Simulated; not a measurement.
# The self-interstitial Ga_i (6-fold void) in GaN (P6_3mc) at charge +2

How does the lattice of GaN (P6_3mc) respond to Ga_i (6-fold void) at charge +2, and which states lie at the filling edge? The model is a cell of 72 host atoms with 1 Ga put in.

Calculated with an electronic-structure code; plane-wave PAW DFT, r2SCAN and HSE06; relaxation and single points of a defect supercell at fixed charge in a uniform background.

## Step 1: Set-up

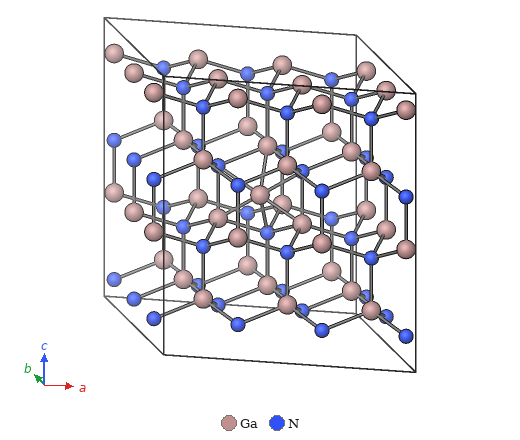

Start, viewed slightly off an axis; gallium pink, nitrogen blue. Some periodic images of atoms are drawn too.

The cell holds 73 atoms: 37 Ga and 36 N. Its edges and angles: a = 9.549 Å, b = 9.549 Å, c = 10.367 Å, α = 90.0°, β = 90.0°, γ = 120.0°. It derives from GaN (space group P6_3mc). Nearest the centre at fractional (0.721, 0.776, 0.344): Ga73 at 0.00 Å, N43 at 1.87 Å, Ga41 at 1.87 Å, N67 at 1.87 Å, Ga65 at 1.87 Å, N68 at 1.87 Å, Ga66 at 1.87 Å, N35 at 2.91 Å. The cell carries charge +2.

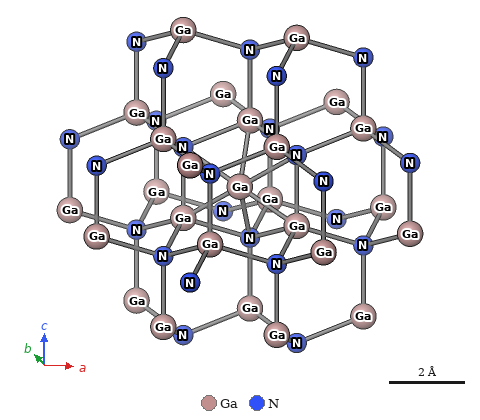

The atoms within 5 Å of the centre.

Coordinates:

```xyz
73
Lattice="9.5493 0.0000 0.0000 -4.7746 8.2699 0.0000 0.0000 0.0000 10.3672" Properties=species:S:1:pos:R:3 pbc="T T T"
Ga    1.5915    0.9189    2.5871
Ga    0.0000    1.8377    5.1789
N     1.5915    0.9189    4.5403
N     0.0000    1.8377    1.9485
Ga    1.5915    0.9189    7.7707
Ga    0.0000    1.8377   10.3625
N     1.5915    0.9189    9.7239
N     0.0000    1.8377    7.1321
Ga    0.0000    3.6755    2.5871
Ga   -1.5916    4.5944    5.1789
N     0.0000    3.6755    4.5403
N    -1.5916    4.5944    1.9485
Ga    0.0000    3.6755    7.7707
Ga   -1.5916    4.5944   10.3625
N     0.0000    3.6755    9.7239
N    -1.5916    4.5944    7.1321
Ga   -1.5916    6.4322    2.5871
Ga   -3.1831    7.3510    5.1789
N    -1.5916    6.4322    4.5403
N    -3.1831    7.3510    1.9485
Ga   -1.5916    6.4322    7.7707
Ga   -3.1831    7.3510   10.3625
N    -1.5916    6.4322    9.7239
N    -3.1831    7.3510    7.1321
Ga    4.7747    0.9189    2.5871
Ga    3.1831    1.8377    5.1789
N     4.7747    0.9189    4.5403
N     3.1831    1.8377    1.9485
Ga    4.7747    0.9189    7.7707
Ga    3.1831    1.8377   10.3625
N     4.7747    0.9189    9.7239
N     3.1831    1.8377    7.1321
Ga    3.1832    3.6755    2.5871
Ga    1.5915    4.5944    5.1789
N     3.1832    3.6755    4.5403
N     1.5915    4.5944    1.9485
Ga    3.1832    3.6755    7.7707
Ga    1.5915    4.5944   10.3625
N     3.1832    3.6755    9.7239
N     1.5915    4.5944    7.1321
Ga    1.5916    6.4322    2.5871
Ga    0.0000    7.3510    5.1789
N     1.5916    6.4322    4.5403
N     0.0000    7.3510    1.9485
Ga    1.5916    6.4322    7.7707
Ga    0.0000    7.3510   10.3625
N     1.5916    6.4322    9.7239
N     0.0000    7.3510    7.1321
Ga    7.9577    0.9189    2.5871
Ga    6.3662    1.8377    5.1789
N     7.9577    0.9189    4.5403
N     6.3662    1.8377    1.9485
Ga    7.9577    0.9189    7.7707
Ga    6.3662    1.8377   10.3625
N     7.9577    0.9189    9.7239
N     6.3662    1.8377    7.1321
Ga    6.3662    3.6755    2.5871
Ga    4.7746    4.5944    5.1789
N     6.3662    3.6755    4.5403
N     4.7746    4.5944    1.9485
Ga    6.3662    3.6755    7.7707
Ga    4.7746    4.5944   10.3625
N     6.3662    3.6755    9.7239
N     4.7746    4.5944    7.1321
Ga    4.7746    6.4322    2.5871
Ga    3.1831    7.3510    5.1789
N     4.7746    6.4322    4.5403
N     3.1831    7.3510    1.9485
Ga    4.7746    6.4322    7.7707
Ga    3.1831    7.3510   10.3625
N     4.7746    6.4322    9.7239
N     3.1831    7.3510    7.1321
Ga    3.1831    6.4134    3.5637
```

The host's dielectric constants go in as inputs: (5.84, 5.84, 6.02) for the electrons alone, (10.10, 10.10, 11.18) with the ions, computed on the host (DFPT, PBEsol).

The cell's shortest repeat is 9.5 Å.

The run is spin-polarised, with the moment locked to 1 μB.

## Step 2: Relaxation, r2SCAN

Random displacements of about 0.05 Å break the site symmetry at the start, so that the relaxation can reach a distorted minimum if there is one. Forces are taken at one point at (¼, ¼, ¼). The cell holds 2 electrons fewer than the neutral one, with a uniform background that keeps it neutral on the whole. The electron count is odd, so at least one spin is unpaired; this run locks the moment at 1 μB.

qp2_M1.relax/input.yaml

```yaml
crystal:
  lattice:
    - [3.18308641, 0.0, 0.0]
    - [-1.5915432, 2.75663369, 0.0]
    - [0.0, 0.0, 5.18358056]
  atoms:
    - { symbol: Ga, position: [0.666667, 0.333333, 0.499108] }
    - { symbol: Ga, position: [0.333333, 0.666667, 0.999108] }
    - { symbol: "N", position: [0.666667, 0.333333, 0.875892] }
    - { symbol: "N", position: [0.333333, 0.666667, 0.375892] }
  supercell: [3, 3, 2]
  defects:
    - { interstitial: { symbol: Ga, position: [0.72109, 0.775513, 0.34375] } }
total_charge: 2
basis:
  ecutwfc: 500
  xc_grid: 2
hamiltonian:
  xc: r2scan
kpoints:
  mp_grid: { grid: [1, 1, 1], shift: [0.25, 0.25, 0.25] }
magnetization:
  spin_polarized: true
  initial_magnetization: 1
  spin_locking: { lock_magnetization: hard }
scf:
  occupations: { method: fixed }
  max_iter: 60
output:
  forces: true
  charged_corrections:
    epsilon: [5.84, 5.84, 6.02]
    static_epsilon: [10.1, 10.1, 11.18]
    defect_position: [0.72109, 0.775513, 0.34375]
relax:
  f_tol: 0.02
  max_steps: 60
  random_displacement: { amplitude: 0.05, seed: 1897 }
checkpoint:
  write: "../qp2_M1.relax.run"
  compress: false
  write_wavefunctions: true
  write_every: 100000
```

On the command line:

```console
$ dft run input.yaml --threads 32 --pin off --max-ram 84787MiB --backend cuda --events-out ev --progress --plain --runs-dir out --max-vram 78GiB
```

Numbers of over 12 decimals in the logs are rounded to 6 here.

The program printed:

```text
[... repeated set-up lines and file paths are left out, and long positions are rounded to six places ...]
Warning: This run holds its total moment fixed (magnetization.spin_locking.lock_magnetization: hard) and mixes its density by anderson or broyden (scf.mixing.algorithm, typed or taken by auto). [...]
Engine: dft, aarch64-unknown-linux-gnu
Pseudopotentials: kind: paw
Pseudopotential: Ga, paw, valence charge 13, recommended cutoff 500 eV (meta_gga), Ga.paw
Pseudopotential: N, paw, valence charge 5, recommended cutoff 500 eV (meta_gga), N.paw
Functional definition: r2SCAN
  parameter k0 = 0.174
  parameter k1 = 0.065
  parameter a1 = 4.9479
  exchange = r2scan_x(k0 = k0, k1 = k1, a1 = a1)
  correlation = r2scan_c
[...]
Crystal: 73 atoms, lattice volume = 818.710 Å³
Basis set: ecut = 500 eV, 20899 PW (Γ), exchange–correlation on 144×144×160 points (8 copies of the dense FFT grid, shifted against one another)
Bands: 403, of which v1, the nominal top of the filled ones, is band 330 counted from 1 (329 counted from 0)
Symmetry: 1 space group operations
k-points: 1
Non-local potential: Ga, projectors of the file, l = 0: 2, l = 1: 2, l = 2: 3, l = 3: 1
Non-local potential: N, projectors of the file, l = 0: 2, l = 1: 2, l = 2: 1
PAW form: soft (Blöchl's): semilocal exchange-correlation on the pseudo side does not see the compensation charge
PAW frozen core: Ga, regenerated for the run's functional (the file was generated under x = pbe(κ = 0.804, μ = 0.219515), c = pbe(β = 0.066725))
PAW frozen core: N, regenerated for the run's functional (the file was generated under x = pbe(κ = 0.804, μ = 0.219515), c = pbe(β = 0.066725))
PAW one-centre angular grid: Ga, 590 points (default); XC on 160 Gauss nodes
PAW one-centre angular grid: N, 302 points (default); XC on 160 Gauss nodes
Initial density: superposition of atomic densities (chi_scale 0.1, normalization cell, long waves kept (reshape's long-wave potential 0.23 eV rms))
Starting moments: Σ|m| = 1 μB on 73 of 73 sites
Initial wavefunctions: pseudopotential atomic-orbital guess
[...]
Functional: x = r2scan, c = r2scan; τ floored in thin density (d = 2e-4 eV/Å³)
SCF iter   1: F=—  HF=-154166.178561 eV  |Δ(HF+E_count)|=         —  Δρ=5.74e-2 (↑5.63e-2 ↓5.74e-2)  dr2=8.93e1  dr2_τ=2.66e0  dr2_m=1.28e-1  M=1.000 μB ∫|m|=1.079 μB  Hψ=2766
preconditioner: auto → Resta (q_TF=auto, 2.631 Å⁻¹)  ε∞=4.3  [insulator: Δε(μ)=1.620 eV  Ē_g=18.264 eV  n_scr=236 (ndim 8)  ℏωp=33.3 eV  f_vac=0.000  ε∞_Penn≈4.3]
spin=Collinear: Resta preconditioning applied to the charge; magnetization (m = ρ↑ − ρ↓) channel mixes plain (no charge-response kernel on spin).
SCF iter   2: F=—  HF=-154150.226843 eV  |Δ(HF+E_count)|=    1.60e1  Δρ=3.52e-2 (↑3.52e-2 ↓3.48e-2)  dr2=3.17e1  dr2_τ=1.43e-1  dr2_m=3.04e-3  M=1.000 μB ∫|m|=1.224 μB  Hψ=1546  κ⁻¹=1.0e0(r=1)
[...]
SCF iter  12: F=-154146.824332 eV  HF=-154146.824332 eV  |Δ(HF+E_count)|=   1.06e-6  Δρ=1.31e-5 (↑1.25e-5 ↓1.31e-5)  dr2=3.33e-6  dr2_τ=1.65e-8  dr2_m=7.84e-9  M=1.000 μB ∫|m|=1.189 μB  Hψ=2078
SCF 1 converged in 12 iterations: F = -154146.824332 eV  dr2 = 3.33e-6
  greatest PAW one-centre occupation: 0.996 electrons in one spin orbital (limit 2), on the Ga atom at site 72 (counted from 0), in its partial waves of l = 2
relax step   1: F+E_penalty+E_count = -154146.82433154 eV  Δ(F+E_penalty+E_count) = +0.000e0 eV  max|allowed force component| = 1.335e1 eV/Å  Δτ_max = 0.0000 Å  (12 SCF iters, dr2 threshold 1.00e-5 eV, accepted)
[... the SCF cycles and remarks between the steps are left out from here to the last step ...]
relax step   2: F+E_penalty+E_count = -154154.31962162 eV  Δ(F+E_penalty+E_count) = -7.495e0 eV  max|allowed force component| = 4.863e0 eV/Å  Δτ_max = 0.1922 Å  (8 SCF iters, dr2 threshold 1.00e-4 eV, accepted)
relax step   3: F+E_penalty+E_count = -154156.98329649 eV  Δ(F+E_penalty+E_count) = -2.664e0 eV  max|allowed force component| = 1.732e0 eV/Å  Δτ_max = 0.1646 Å  (8 SCF iters, dr2 threshold 1.00e-4 eV, accepted)
relax step   4: F+E_penalty+E_count = -154157.44252604 eV  Δ(F+E_penalty+E_count) = -4.592e-1 eV  max|allowed force component| = 8.484e-1 eV/Å  Δτ_max = 0.2000 Å  (8 SCF iters, dr2 threshold 1.00e-4 eV, accepted)
relax step   5: F+E_penalty+E_count = -154157.68996868 eV  Δ(F+E_penalty+E_count) = -2.474e-1 eV  max|allowed force component| = 6.294e-1 eV/Å  Δτ_max = 0.2000 Å  (8 SCF iters, dr2 threshold 9.13e-5 eV, accepted)
relax step   6: F+E_penalty+E_count = -154157.88423992 eV  Δ(F+E_penalty+E_count) = -1.943e-1 eV  max|allowed force component| = 2.926e-1 eV/Å  Δτ_max = 0.2000 Å  (8 SCF iters, dr2 threshold 9.50e-5 eV, accepted)
relax step   7: F+E_penalty+E_count = -154157.94236594 eV  Δ(F+E_penalty+E_count) = -5.813e-2 eV  max|allowed force component| = 4.839e-2 eV/Å  Δτ_max = 0.1111 Å  (8 SCF iters, dr2 threshold 1.85e-5 eV, accepted)
relax step   8: F+E_penalty+E_count = -154157.94328230 eV  Δ(F+E_penalty+E_count) = -9.164e-4 eV  max|allowed force component| = 2.547e-2 eV/Å  Δτ_max = 0.0091 Å  (9 SCF iters, accepted)
[...]
relax step   9: F+E_penalty+E_count = -154157.94346467 eV  Δ(F+E_penalty+E_count) = -1.824e-4 eV  max|allowed force component| = 1.182e-2 eV/Å  Δτ_max = 0.0044 Å  (8 SCF iters, accepted)
[...]
iter 1 solved again at ethr=2.74e-12 eV; its pass at ethr=3.10e-3 eV (dr2=1.81e-8 eV) is discarded
SCF iter   1: F=—  HF=-154157.943465 eV  |Δ(HF+E_count)|=         —  Δρ=1.06e-6 (↑1.06e-6 ↓1.04e-6)  dr2=1.74e-8  dr2_τ=1.99e-10  dr2_m=3.35e-11  M=1.000 μB ∫|m|=1.232 μB  Hψ=2899
[...]
SCF iter   2: F=-154157.943465 eV  HF=-154157.943465 eV  |Δ(HF+E_count)|=   4.48e-8  Δρ=8.41e-7 (↑8.34e-7 ↓8.41e-7)  dr2=1.13e-8  dr2_τ=1.14e-10  dr2_m=2.03e-12  M=1.000 μB ∫|m|=1.232 μB  Hψ=1473
SCF 10 converged in 2 iterations: F = -154157.943465 eV  dr2 = 1.13e-8
[...]
NSCF: frozen V_eff on 1 k-points
the band table was solved once a step of the walk had ended and its energy, with any forces and stress, was formed, with the checks that follow a solve (2914 applications of the Hamiltonian). They found nothing against the state; [...]
SCF converged after 2 iterations
Stability not checked: this state was not tested for a lower state beside it, because the mixer in use, unlike msr1, does not test its closes by its own steps (another_mixer; see scf.mixing.algorithm and scf.lower_state_search)
Magnetization: 1.0000 μB (330.0000 up, 329.0000 down)
Absolute magnetization: 1.2049 μB (∫|ρ↑−ρ↓|, with the PAW one-centre terms)
Spin contamination: 0.0040 ħ² per cell (⟨S²⟩ above its minimum at these occupations)
Per-site moments (μB) at R_I (Å): [(-2.744485662013142e-6, 0.795795), (-8.485659783353734e-5, 0.798908), (0.00486308, 0.800031), [... 6 left out ...]
Free energy (F): -154157.943465 eV
Harris-Foulkes:  -154157.943465 eV  (|F-HF|=4.74e-8)
Internal energy: -154157.943465 eV  (E = F + TS)
E sigma→0 (E₀):  -154157.943465 eV
Fermi energy:    11.656997 (↑ 11.656997, ↓ 9.441840) eV
--- Per-component energies (eV) ---
  E_band       = -415.287988
  E_kinetic    = 9000.855120
  E_local      = -71721.499364  (includes V_loc(G=0)·N_el)
  E_nonlocal   = 17576.847346
  E_hartree    = 33180.090014
  E_xc         = -4435.223165
  E_vxc        = -5214.470964  (∫ρ·V_xc dr)
  E_paw        = -78942.568095  (= ΣΔE_a)
  E_vpaw       = -16701.582113  (= ΣTr[D̂ρ^β])
  E_aug_tail   = -0.000849  (compensation charges beyond the density's cutoff)
  E_vtau       = 284.382555  (kinetic-family band-sum trace: ∫τ·v_τ [+ j·A + Jᵃ·Aᵃ] dr)
  E_ewald      = -58791.216562
  E_core_change = -25.227910  (= ΣΔE_core)
  E_smearing   = -0.000000  (= −TS)
  E_closure    = 0.000000  (closes the sum)
  E_deformation_potential = 36.890755  (in the stress; not in F)
  Σ components = -154157.943465   (vs F -154157.943465, Δ=0.00e0)
--- Forces (eV/Å), atoms counted from 1 ---
  atom   1  Ga    -0.00100725     0.00252565     0.00015300
  atom   2  Ga     0.00252040    -0.00225020     0.00316031
  [... 4 atoms left out ...]
  [... 67 more lines of this table ...]
  max |Σ_I F_I| component: 5.75e-3 eV/Å
--- Charged-cell corrections in eV (Makov–Payne, q = +2.000 e, ε = [10.100, 10.100, 11.180]) ---
  F (periodic)     = -154157.943465  (uncorrected; the corrections below are reported, never added to it)
  E_corr1          = +0.839777  (monopole, q²α_M/2ε̄L, of the cell on which ε is isotropic)
  F Makov-Payne    = -154157.103687  (F + E_corr1; no measured alignment; for a localised charge, not one spread in a band: unchecked)
  no potential alignment in this run, which stands beside a crystal: run the host's input off dft write-host-input, and read the two finished runs by dft place-levels (neither reads a slab, a wire or a sheet, whose cell leaves a vacuum)
--- Band table (eV) ---
  k-point 0 ↑: bands = ["-7.1516", "-6.8558", "-6.7712", "-6.7043", "-6.6211", "-6.6000", "-6.4980", "-6.4486", "-6.4244", "-6.3540", [... rest cut ...]
  k-point 0 ↓: bands = ["-7.0732", "-6.8245", "-6.7443", "-6.6695", "-6.5653", "-6.5584", "-6.4744", "-6.4284", "-6.3990", "-6.3388", [... rest cut ...]
--- Relaxed structure (9 steps of the walk, 9 accepted, 0 SCFs on fresh bases) ---
  F+E_penalty+E_count = -154157.94346467 eV   max|allowed force component| = 1.182e-2 eV/Å
  atoms:
    - { symbol: Ga, position: [0.222945, 0.113056, 0.249018] }
    - { symbol: Ga, position: [0.112228, 0.224035, 0.499950] }
    [... 4 atoms left out ...]
  [... 67 more lines of this table ...]
```

Wall time 13 s (1 × NVIDIA GB200 with 32 threads of Arm Neoverse V2, shared host); peak memory 2.4 GiB; 47 s of CPU time.

Relaxation path:

| step | energy less that of the first step (eV) | largest force component (eV/Å) |
| --- | --- | --- |
| 1 | 0.0000 | 13.3470 |
| 2 | -7.4953 | 4.8626 |
| 3 | -10.1590 | 1.7322 |
| 4 | -10.6182 | 0.8484 |
| 5 | -10.8656 | 0.6294 |
| 6 | -11.0599 | 0.2926 |
| 7 | -11.1180 | 0.0484 |
| 8 | -11.1190 | 0.0255 |
| 9 | -11.1191 | 0.0118 |

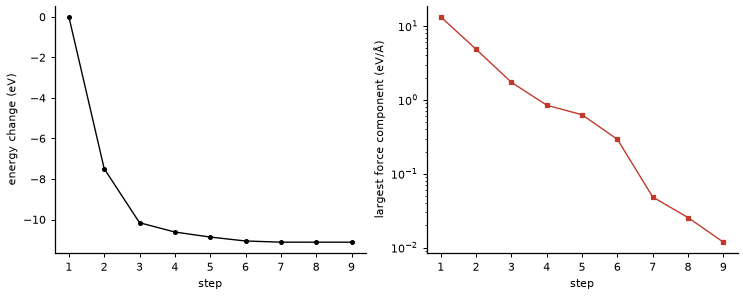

Energy and largest force along the relaxation.

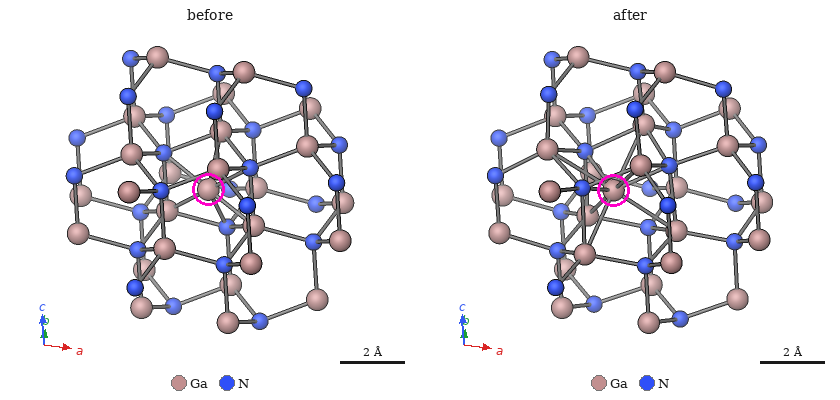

Before and after: the atoms that start within 5 Å of the centre. Ga73, which moves most, is ringed if it is among them.

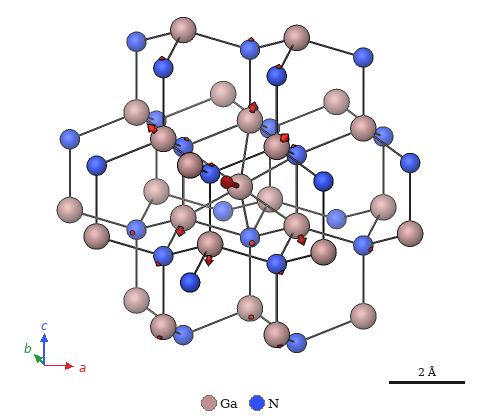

Displacements in the relaxation from the typed sites near the centre, exaggerated, the mean shift taken out; the longest in the cell stands for 0.93 Å.

The atoms that moved most (Å, from the sites as typed, ahead of the random displacement, the mean shift of all atoms taken out):

```csv
atom,dx,dy,dz,length
Ga73,0.003,-0.887,0.288,0.933
Ga66,-0.003,0.185,0.164,0.247
Ga34,-0.150,-0.070,0.163,0.233
Ga58,0.146,-0.070,0.166,0.232
Ga65,0.064,0.047,-0.214,0.228
Ga41,-0.059,0.044,-0.213,0.225
Ga33,0.001,-0.061,-0.211,0.220
N68,0.002,0.061,-0.067,0.091
```

The largest force component ends at 0.0118 eV/Å, within the tolerance of 0.02 eV/Å. The energy fell by 11.12 eV, counted from the randomly displaced start.

Neighbours of Ga73 at the end:

```
atom  distance (Å)
 N67         1.957
 N35         1.958
 N43         1.959
Ga41         2.412
Ga65         2.414
Ga33         2.415
Ga58         2.498
Ga66         2.502
Ga34         2.504
```

(Part 1 of 2 ends here.)

[Logs are printed without paths, hosts, clocks, repeated set-up lines and the standing remarks that a program may print on its own settings, such as how far it seeks lower states.]

[Hosts, paths, dates, database ids (printed as entryN), source tags and the programs' standing remarks are cut or masked in the printed files.]

[A defect's name tells the site on which it was built; relaxed atoms can leave that site.]

[For some hosts the program warned that the k-mesh of the response run may be too coarse for force constants and the static dielectric constant; such warnings are not shown here.]
